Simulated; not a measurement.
# BeSiNi: the cost of one run

Program: an electronic-structure code. Level of theory: DFT PBE, scalar-relativistic, plane waves, PAW. These are calculated values, not measurements.

## 1. Starting point

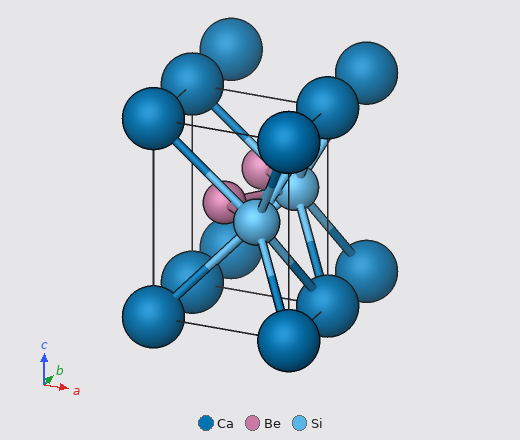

The starting structure, seen slightly off an axis (calcium blue, beryllium pink, silicon blue). 1×2×1 cells are drawn. Atoms on the faces are drawn again on the opposite ones.

Structure file:

```
Ca Be Si
1.0
     3.90784    0.00000    0.00000
    -1.95392    3.38429    0.00000
     0.00000    0.00000    4.31755
Ca Be Si
1 1 1
Direct
  0.00000 0.00000 0.00000
  0.33333 0.66667 0.50000
  0.66667 0.33333 0.50000
```

It goes back to an entry of the Materials Project.

It is the result of an earlier relaxation at this level (volume 19.03 Å³/atom; gap on the mesh: none (metal)).

## 2. Ca → Ni: the starting cell

The start of BeSiNi: fractional positions of relaxed CaBeSi, cell scaled by 0.908 to suit the new radii. Atoms that may carry a moment start with parallel spins.

## 3. Quick check of gap, pressure and forces (BeSiNi)

The input, input.yaml:

```yaml
crystal:
  lattice:
    - [3.5486640113, 0.0, 0.0]
    - [-1.7743320057, 3.0732331833, 0.0]
    - [0.0, 0.0, 3.9207171742]
  atoms:
    - { symbol: Ni, position: [0.0, 0.0, 0.0], spin: 2.0 }
    - { symbol: Be, position: [0.3333333333, 0.6666666667, 0.5] }
    - { symbol: Si, position: [0.6666666667, 0.3333333333, 0.5] }
basis:
  ecutwfc: 420
kpoints:
  mp_grid: { grid: [6, 6, 6] }
hamiltonian:
  xc: pbe
scf:
  occupations: { method: gaussian, width: 0.1 }
  lower_state_search: "off"
output:
  forces: true
  stress: true
  eigenvalues: true
  populations: true
magnetization:
  spin_polarized: true
```

What time and memory should one allow on 1 thread of an x86-64 CPU, shared host?

About 9.7 s, with a peak of 0.37 GiB.
